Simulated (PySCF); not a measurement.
# NO (nitric oxide) at UCAM-B3LYP/def2-TZVPPD

Aim: the vertical ionisation energy of NO (nitric oxide) at UCAM-B3LYP/def2-TZVPPD, from 2 runs. 

Program for the calculation: PySCF 2.14.0.

3 further runs of the same task are left out: 1 that didn't finish, 2 set aside as unsound or not needed. Runs told in other sessions of the task aren't counted.

**What is known from experiment.**

Nitric oxide is a stable gaseous radical with a regular $^2\Pi$ ground state, the $^2\Pi_{1/2}$ component lying below $^2\Pi_{3/2}$ [1]. Its electric dipole moment is small, $0.15872 \pm 0.00002$ D, a value quoted from earlier work [1].

The rotational and fine-structure constants come from high-resolution spectroscopy, with $1\sigma$ uncertainties. A joint fit to several isotopologues gives $Y_{01} = 51111.1842 \pm 0.0011$ MHz for $^{14}$N$^{16}$O [1]. This Dunham coefficient is close to, but not identical with, the Born–Oppenheimer equilibrium rotational constant. The same fit gives an equilibrium spin-orbit constant of $3695477.03 \pm 0.21$ MHz [1]. For $^{14}$N$^{18}$O in its vibrational ground state, terahertz measurements at room temperature on gas enriched to 97% in $^{18}$O give $3691991.767 \pm 0.053$ MHz [1]. The two differ by about 3485 MHz, mostly because the second is averaged over zero-point vibration; a calculation at the equilibrium bond length is therefore better compared with the first.

The magnetic hyperfine constants of $^{14}$N, measured in $^{14}$N$^{18}$O ($v=0$), are $a = 84.214 \pm 0.039$ MHz for the nuclear spin-orbital term, $b_F = 22.425 \pm 0.14$ MHz for the Fermi contact term, and $c = -58.871 \pm 0.2$ MHz and $d = 112.585 \pm 0.011$ MHz for the dipolar terms [1]. For $^{17}$O, the joint fit gives $a = -173.0583 \pm 0.01$ MHz, $b_F = -35.460 \pm 0.11$ MHz, $c = 92.871 \pm 0.17$ MHz and $d = -206.1216 \pm 0.007$ MHz [1]. All four signs are reversed between the nuclei, as their magnetic moments have opposite signs.

The quadrupole coupling constants of $^{14}$N in $^{14}$N$^{18}$O are $eQq_1 = -1.837 \pm 0.027$ MHz (axial) and $eQq_2 = 23.76 \pm 0.74$ MHz (perpendicular) [1]. The corresponding $^{17}$O values are $-1.425 \pm 0.047$ MHz and $-30.02 \pm 1.6$ MHz [1].

At the nitrogen K-edge, the static soft X-ray absorption spectrum of the gas, recorded with a high-harmonic source, has a strong peak at 399.8 eV and weak peaks around 407.5 eV [2]. They are assigned, with the help of ab initio calculations, to excitation of a nitrogen 1s electron into the $2\pi$ orbital and into Rydberg orbitals, respectively [2]. The measured spectrum agrees well with a synchrotron reference [2].

Sources

[1] "Terahertz spectroscopy of N$^{18}$O and isotopic invariant fit of several nitric oxide isotopologs" (2014, arXiv:1412.4974)
[2] "Real-time observation of electronic, vibrational, and rotational dynamics in nitric oxide with attosecond soft X-ray pulses at 400 eV" (2019, arXiv:1904.10456)

The runs below aren't set against these values.

### Step 1. The structure to begin with

NO has 2 atoms, charge 0, and is taken as a doublet. SMILES: `[N]=O`. The shape is that of a GFN2-xTB optimisation.

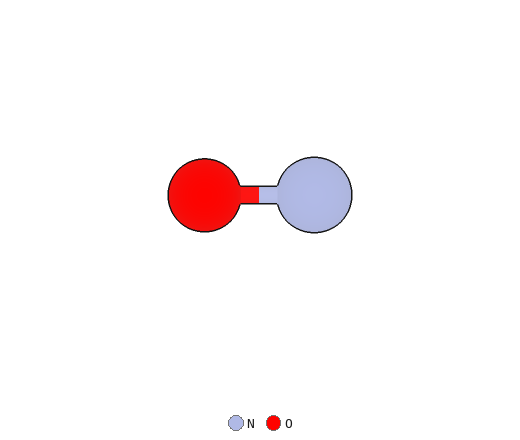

Viewed from a chosen angle; nitrogen light blue, oxygen red.

### Step 2. The energy at UCAM-B3LYP/def2-TZVPPD

The input, job.py:

```python
from pyscf import gto, dft

molecule = gto.M(
    atom='''
N   -0.490230   0.179450  -0.247330
O    0.490230  -0.179450   0.247330
''',
    max_memory=1860,
    verbose=4,
    spin=1,
    basis='def2-tzvppd',
)

calc0 = dft.UKS(molecule, xc='cam-b3lyp')
calc0.conv_tol = 1e-10
calc0.grids.level = 5
calc0.kernel()
if not calc0.converged:
    calc0 = calc0.newton().run(calc0.mo_coeff, calc0.mo_occ)

e_final = calc0.e_tot
print('E = %.10f Eh' % e_final)
```

Started as:

```console
$ OMP_NUM_THREADS=1 python job.py
```

What it wrote:

```text
PySCF version 2.14.0

[INPUT] num. atoms = 2
[INPUT] num. electrons = 15
[INPUT] charge = 0
[INPUT] spin (= nelec alpha-beta = 2S) = 1
[INPUT] symmetry False subgroup None
[INPUT] Mole.unit = angstrom
[INPUT] Symbol           X                Y                Z      unit          X                Y                Z       unit  Magmom
[INPUT]  1 N     -0.490230000000   0.179450000000  -0.247330000000 AA   -0.926400438046   0.339111353053  -0.467385962389 Bohr   0.0
[INPUT]  2 O      0.490230000000  -0.179450000000   0.247330000000 AA    0.926400438046  -0.339111353053   0.467385962389 Bohr   0.0

nuclear repulsion = 25.6496318634862
number of shells = 27
number of NR pGTOs = 107
number of NR cGTOs = 77
basis = def2-tzvppd
ecp = {}

[... 32 lines left out ...]
[... the frontier-level lines of each cycle are left out ...]
[... 3 lines left out ...]
[... 50 lines left out ...]
converged SCF energy = -129.903277996427  <S^2> = 0.75365135  2S+1 = 2.003648
E = -129.9032779964 Eh
```

Run time: 9.9 s. Hardware: 1 thread of Intel Xeon Platinum 8375C at 2.90GHz (Ice Lake), shared host; peak memory 0.36 GiB.

### Step 3. The singlet cation

The input, run.py:

```python
from pyscf import gto, dft

system = gto.M(
    atom=[
    ('N', (-0.490230, 0.179450, -0.247330)),
    ('O', (0.490230, -0.179450, 0.247330)),
],
    charge=1,
    max_memory=1860,
    basis='def2-tzvppd',
    verbose=3,
)

ks = dft.RKS(system, xc='cam-b3lyp')
ks.grids.level = 5
ks.conv_tol = 1e-10
ks.kernel()
if not ks.converged:
    ks = ks.newton().run(ks.mo_coeff, ks.mo_occ)

etot = ks.e_tot
print('E(%s) = %.9f' % ('CAM-B3LYP', etot))
```

Started as:

```console
$ OMP_NUM_THREADS=1 python run.py
```

What it wrote:

```text
converged SCF energy = -129.521629569675
E(CAM-B3LYP) = -129.521629570
```

Wall time 5.7 s (1 thread of Intel Xeon Platinum 8375C at 2.90GHz (Ice Lake), shared host); peak memory 0.35 GiB.

### Step 4. What came out

Level: UCAM-B3LYP/def2-TZVPPD.

```
                                          quantity          value
                          doublet NO: total energy  -129.90328 Eh
                         doublet NO: dipole moment         0.08 D
    doublet NO: HOMO energy (highest over α and β)       -8.07 eV
     doublet NO: LUMO energy (lowest over α and β)       -1.53 eV
                                  doublet NO: ⟨S²⟩          0.754
                      singlet cation: total energy  -129.52163 Eh
                       singlet cation: HOMO energy      -26.75 eV
                       singlet cation: LUMO energy      -12.77 eV
                     singlet cation: HOMO–LUMO gap       13.97 eV
vertical ionisation energy (to the singlet cation)      10.385 eV
```

In words: The vertical ionisation energy comes to 10.39 eV (239 kcal/mol).
